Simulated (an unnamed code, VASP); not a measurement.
# Cross-check of MnSb2S4 between VASP and the unnamed code

One calculation is typed for both programs; each brings its own data sets and cutoff. How far apart do they land?

Main program and level: unnamed code; plane waves, with VASP 6.6.1 beside it; single point at PBEsol, single point at LDA and single point at RPBE.

### Step 1. Starting point

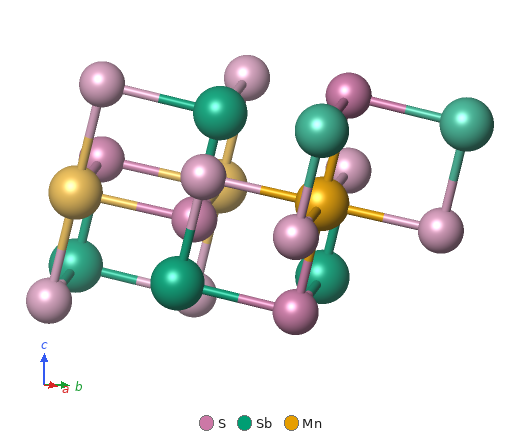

The starting structure, seen from the side, with the c axis up (sulfur pink, antimony teal, manganese orange). Some periodic images of atoms are drawn too.

The cell holds 7 atoms: 4 S, 2 Sb and 1 Mn. Cell: a = 6.622 Å, b = 6.622 Å, c = 19.732 Å, α = 90.0°, β = 90.0°, γ = 33.6°. It derives from MnSb2S4. Kind sheets cut from a layered crystal; sheets 1. Vacuum lies along c.

Structure file:

```xyz
7
Lattice="6.6218 0.0000 0.0000 5.5145 3.6659 0.0000 0.0000 0.0000 19.7323" Properties=species:S:1:pos:R:3
S    10.0785    3.0443   12.2323
S     1.4727    0.4448   10.4261
S     4.6973    1.4188    9.3061
S     8.2277    2.4852    7.5000
Sb    5.6019    1.6921   11.6290
Sb    0.5681    0.1716    8.1033
Mn    9.1531    2.7648    9.8661
```

### Step 2. VASP: single point, PBEsol

A single point gives forces, pressure and levels at one fixed geometry, so differences don't come from the geometry; what else differs is listed under the comparison.

Lines of VASP's logs that name or quote its potential files are left out.

INCAR

```
SYSTEM = MnSb2S4
PREC = Normal
ENCUT = 350
EDIFF = 1E-06
NELM = 120
ISMEAR = 0
SIGMA = 0.05
LREAL = .FALSE.
ALGO = Normal
GGA = PS
NBANDS = 31
ISPIN = 2
MAGMOM = 0 0 0 0 0 0 4
LMAXMIX = 4
LORBIT = 11
LWAVE = .FALSE.
LCHARG = .FALSE.
KPAR = 4
IDIPOL = 3
LDIPOL = .TRUE.
DIPOL = 0.5 0.5 0.5
LVHAR = .TRUE.
LVACPOTAV = .TRUE.
NEDOS = 1500
```

POSCAR

```
MnSb2S4
1.0
    6.6217749490      0.0000000000      0.0000000000
    5.5144739990      3.6658532430      0.0000000000
    0.0000000000      0.0000000000     19.7322894801
S Sb Mn
4 2 1
Direct
    0.8304464640      0.8304464640      0.6199123270
    0.1213486480      0.1213486480      0.5283798240
    0.3870434910      0.3870434910      0.4716201760
    0.6779456760      0.6779456760      0.3800876730
    0.4615852900      0.4615852900      0.5893384280
    0.0468068500      0.0468068500      0.4106615720
    0.7541960700      0.7541960700      0.5000000000
```

KPOINTS

```
Automatic mesh
0
Gamma
7 7 1
0 0 0
```

The projector-augmented-wave data sets are S, Sb and Mn (PBE family, release 64).

Started as:

```console
$ mpirun -np 4 vasp_std
```

Numbers of over 12 decimals in the logs are rounded to 6 here.

The program printed:

```text
[banner, memory and clock lines left out]
running    4 mpi-ranks, on    1 nodes
 distrk:  each k-point on    1 cores,    4 groups
 distr:  one band on    1 cores,    1 groups

 POSCAR found type information on POSCAR S SbMn
 POSCAR found :  3 types and       7 ions
|                                                                             |
|               ----> ADVICE to this user running VASP <----                  |
|                                                                             |
|     You enforced a specific xc type in the INCAR file but a different       |
|     [... a line on the potential file left out ...]
|     I HOPE YOU KNOW WHAT YOU ARE DOING!                                     |
|                                                                             |

 LDA part: xc-table for (Slater+PW92), standard interpolation
 POSCAR, INCAR and KPOINTS ok, starting setup
 FFT: planning ... GRIDC
 FFT: planning ... GRID_SOFT
 FFT: planning ... GRID
 WAVECAR not read
 entering main loop
       N       E                     dE             d eps       ncg     rms          rms(c)
DAV:   1     0.273658188229E+03    0.27366E+03   -0.10637E+04  1984   0.711E+02
DAV:   2     0.635865184476E+01   -0.26730E+03   -0.25363E+03  2670   0.199E+02
DAV:   3    -0.377277251720E+02   -0.44086E+02   -0.42727E+02  2545   0.807E+01
DAV:   4    -0.404779432215E+02   -0.27502E+01   -0.27123E+01  2875   0.316E+01
DAV:   5    -0.405474545390E+02   -0.69511E-01   -0.69374E-01  2779   0.379E+00    0.168E+01
DAV:   6    -0.412200830803E+02   -0.67263E+00   -0.32429E+01  2928   0.550E+01    0.326E+01
DAV:   7    -0.380176760306E+02    0.32024E+01   -0.27662E+01  2865   0.652E+01    0.110E+01
DAV:   8    -0.383547426935E+02   -0.33707E+00   -0.16937E+00  2718   0.702E+00    0.572E+00
DAV:   9    -0.381671696993E+02    0.18757E+00   -0.35480E-01  2987   0.850E+00    0.281E+00
DAV:  10    -0.381250785652E+02    0.42091E-01   -0.27093E-01  3023   0.737E+00    0.226E+00
DAV:  11    -0.380878261245E+02    0.37252E-01   -0.11741E-01  2943   0.359E+00    0.187E+00
DAV:  12    -0.380899116964E+02   -0.20856E-02   -0.38015E-02  2834   0.256E+00    0.110E+00
DAV:  13    -0.381228982823E+02   -0.32987E-01   -0.26832E-02  3053   0.229E+00    0.575E-01
DAV:  14    -0.381836368339E+02   -0.60739E-01   -0.26018E-02  2852   0.184E+00    0.244E-01
[...]
DAV:  25    -0.382993876098E+02   -0.32328E-04   -0.21728E-06  2123   0.929E-03    0.305E-03
DAV:  26    -0.382994042857E+02   -0.16676E-04   -0.99088E-07  2033   0.752E-03    0.148E-03
DAV:  27    -0.382994185770E+02   -0.14291E-04   -0.71427E-07  2007   0.592E-03    0.995E-04
DAV:  28    -0.382994254319E+02   -0.68550E-05   -0.27874E-07  1994   0.364E-03    0.599E-04
DAV:  29    -0.382994294021E+02   -0.39702E-05   -0.19891E-07  1855   0.296E-03    0.583E-04
DAV:  30    -0.382994313904E+02   -0.19883E-05   -0.84973E-08  1768   0.188E-03    0.555E-04
DAV:  31    -0.382994323912E+02   -0.10008E-05   -0.42764E-08  1747   0.134E-03    0.206E-04
DAV:  32    -0.382994327622E+02   -0.37094E-06   -0.19282E-08  1545   0.746E-04
|                                                                             |
|           W    W    AA    RRRRR   N    N  II  N    N   GGGG   !!!           |
|           W    W   A  A   R    R  NN   N  II  NN   N  G    G  !!!           |
|           W    W  A    A  R    R  N N  N  II  N N  N  G       !!!           |
|           W WW W  AAAAAA  RRRRR   N  N N  II  N  N N  G  GGG   !            |
|           WW  WW  A    A  R   R   N   NN  II  N   NN  G    G                |
|           W    W  A    A  R    R  N    N  II  N    N   GGGG   !!!           |
|                                                                             |
|     Did not find any points to average over, which means that no vacuum     |
|     field-free region was found. Please increase the size of  your cell     |
|     in the dimension of the dipole correction to obtain accurate            |
|     workfunction values.                                                    |
|                                                                             |

   1 F= -.38299433E+02 E0= -.38299433E+02  d E =-.105626E-10  mag=     5.0000
```

OUTCAR, selected parts (step 2):

```text
ion  position               nearest neighbor table
   1  0.830  0.830  0.620-   7 2.56   5 2.61   5 2.61
   2  0.121  0.121  0.528-   6 2.51   7 2.61   7 2.61   5 3.04   5 3.04
   3  0.387  0.387  0.472-   5 2.51   7 2.61   7 2.61   6 3.04   6 3.04
   4  0.678  0.678  0.380-   7 2.56   6 2.61   6 2.61
   5  0.462  0.462  0.589-   3 2.51   1 2.61   1 2.61   2 3.04   2 3.04
   6  0.047  0.047  0.411-   2 2.51   4 2.61   4 2.61   3 3.04   3 3.04
   7  0.754  0.754  0.500-   1 2.56   4 2.56   3 2.61   3 2.61   2 2.61   2 2.61

  LATTYP: Found a base centered orthorhombic cell.
 ALAT       =     3.8294379996
 B/A-ratio  =     3.3106205143
 C/A-ratio  =     5.1527899086

 Subroutine GETGRP returns: Found  4 space group operations
 (whereof  2 operations were pure point group operations)

The static configuration has the point symmetry C_1h.
 The point group associated with its full space group is C_2h.

 Found     16 irreducible k-points:

   k-points           NKPTS =     16   k-points in BZ     NKDIM =     16   number of bands    NBANDS=     31

   dimension x,y,z NGX =    30 NGY =   30 NGZ =   90
   dimension x,y,z NGXF=    60 NGYF=   60 NGZF=  180

   ENCUT  =  350.0 eV  25.72 Ry    5.07 a.u.  10.10 10.10 30.10*2*pi/ulx,y,z

   NELECT =      41.0000    total number of electrons

 k-points in reciprocal lattice and weights: Automatic mesh
   0.00000000  0.00000000  0.00000000       0.020
   0.14285714 -0.00000000  0.00000000       0.082
   0.28571429 -0.00000000  0.00000000       0.082
   0.42857143 -0.00000000  0.00000000       0.082
   0.14285714  0.14285714  0.00000000       0.041
   0.28571429  0.14285714  0.00000000       0.082
   0.42857143  0.14285714  0.00000000       0.082
  -0.42857143  0.14285714  0.00000000       0.082
  -0.28571429  0.14285714  0.00000000       0.082
[...]
0.42857143  0.42857143  0.00000000       0.041
  -0.42857143  0.42857143  0.00000000       0.041

 dipolmoment           0.000000      0.000000      0.000000 electrons x Angstroem

 average (electrostatic) potential at core
       1 -92.7664       2 -92.9777       3 -92.9777       4 -92.7664       5 -94.6267
       6 -94.6267       7 -50.8035

 E-fermi :  -1.0667

 spin component 1
 k-point     1 :       0.0000    0.0000    0.0000
  band No.  band energies     occupation
    ...
     19      -3.2609      1.00000
     20      -2.8147      1.00000
     21      -2.1951      1.00000
     22      -2.0166      1.00000
     23      -1.9706      1.00000
     24      -0.2999      0.00000
     25       0.1121      0.00000
     26       0.2799      0.00000
     27       1.1135      0.00000
     28       1.7548      0.00000
    ...

 k-point     2 :       0.1429   -0.0000    0.0000
  band No.  band energies     occupation
    ...
     19      -3.2064      1.00000
     20      -2.6076      1.00000
     21      -2.2929      1.00000
     22      -1.8278      1.00000
     23      -1.4918      1.00000
     24       0.0195      0.00000
     25       0.6953      0.00000
     26       0.7556      0.00000
     27       0.9230      0.00000
     28       1.3832      0.00000
    ...

 k-point     3 :       0.2857   -0.0000    0.0000
  band No.  band energies     occupation
    ...
     19      -3.1313      1.00000
     20      -2.8695      1.00000
     21      -2.7038      1.00000
     22      -1.6798      1.00000
     23      -1.3961      1.00000
     24       0.0619      0.00000
     25       0.8427      0.00000
     26       0.8811      0.00000
     27       1.0717      0.00000
     28       1.6550      0.00000
    ...

 k-point     4 :       0.4286   -0.0000    0.0000
  band No.  band energies     occupation
    ...
     19      -3.5246      1.00000
     20      -3.2005      1.00000
     21      -3.0654      1.00000
     22      -1.9860      1.00000
     23      -1.3250      1.00000
     24       0.3120      0.00000
     25       0.7707      0.00000
     26       0.9979      0.00000
     27       1.1280      0.00000
     28       1.6404      0.00000
    ...

 k-point     5 :       0.1429    0.1429    0.0000
  band No.  band energies     occupation
    ...
     19      -3.1323      1.00000
     20      -2.6022      1.00000
     21      -2.3491      1.00000
     22      -1.9264      1.00000
     23      -1.7663      1.00000
     24      -0.3518      0.00000
     25      -0.0071      0.00000
     26       0.4802      0.00000
     27       1.1323      0.00000
     28       1.6070      0.00000
    ...

 k-point     6 :       0.2857    0.1429    0.0000
  band No.  band energies     occupation
    ...
     19      -3.2651      1.00000
     20      -2.7144      1.00000
     21      -2.3764      1.00000
     22      -1.9286      1.00000
     23      -1.2819      1.00000
     24      -0.0993      0.00000
     25       0.6430      0.00000
     26       0.7850      0.00000
     27       1.0453      0.00000
     28       1.2370      0.00000
    ...

  Total       -3.4785221     -3.3537068     -3.0875845     -0.0414867     -0.2227278     -0.7373672
  in kB      -11.6353213    -11.2178263    -10.3276728     -0.1387689     -0.7450030     -2.4664223
  external PRESSURE =     -11.0602735 kB  Pullay stress =       0.0000000 kB

  energy-cutoff  :      350.00
  volume of cell :      478.99
      direct lattice vectors                 reciprocal lattice vectors
     6.621774949  0.000000000  0.000000000     0.151016911 -0.227171896  0.000000000
     5.514473999  3.665853243  0.000000000     0.000000000  0.272787789  0.000000000
     0.000000000  0.000000000 19.732289480     0.000000000  0.000000000  0.050678356

 POSITION                                       TOTAL-FORCE (eV/Angst)
 -----------------------------------------------------------------------------------
     10.07851      3.04429     12.23229         0.211530      0.063894     -0.395261
      1.47272      0.44485     10.42614        -0.134518     -0.040632     -0.347202
      4.69726      1.41884      9.30615         0.134518      0.040632      0.347202
      8.22772      2.48525      7.50000        -0.211530     -0.063894      0.395261
      5.60191      1.69210     11.62900        -0.451791     -0.136467     -0.219002
      0.56806      0.17159      8.10329         0.451791      0.136467      0.219002
      9.15311      2.76477      9.86614        -0.000000      0.000000      0.000000
 -----------------------------------------------------------------------------------
    total drift:                                0.000032      0.000010      0.000021

  FREE ENERGIE OF THE ION-ELECTRON SYSTEM (eV)
  ---------------------------------------------------
  free  energy   TOTEN  =       -38.2994327622 eV

  energy  without entropy=      -38.2994327621  energy(sigma->0) =      -38.29943276

 vacuum level on the upper side and lower side of the slab         3.412         3.412

 total charge
# of ion       s       p       d       tot
------------------------------------------
    1        1.353   2.299   0.000   3.652
    2        1.349   2.317   0.000   3.666
    3        1.349   2.317   0.000   3.666
    4        1.353   2.299   0.000   3.652
    5        1.279   0.938   0.063   2.281
    6        1.279   0.938   0.063   2.281
    7        0.230   0.228   4.894   5.352
--------------------------------------------------
tot          8.193  11.337   5.021  24.551

 magnetization (x)
# of ion       s       p       d       tot
------------------------------------------
    1        0.004   0.028   0.000   0.032
    2        0.011   0.028   0.000   0.039
    3        0.011   0.028   0.000   0.039
    4        0.004   0.028   0.000   0.032
    5        0.002   0.034   0.003   0.038
    6        0.002   0.034   0.003   0.038
    7        0.034   0.028   4.169   4.231
--------------------------------------------------
tot          0.068   0.207   4.174   4.449

[... 6 further parts left out ...]
```

(Continued in part 2 of 3.)

[Lines on the potential files, build, host, timing and source positions are cut from VASP's logs without a mark.]

[Logs are printed without paths, hosts, clocks, repeated set-up lines and the standing remarks that a program may print on its own settings, such as how far it seeks lower states.]

[Hosts, paths, dates, database ids (printed as entryN), source tags and the programs' standing remarks are cut or masked in the printed files.]
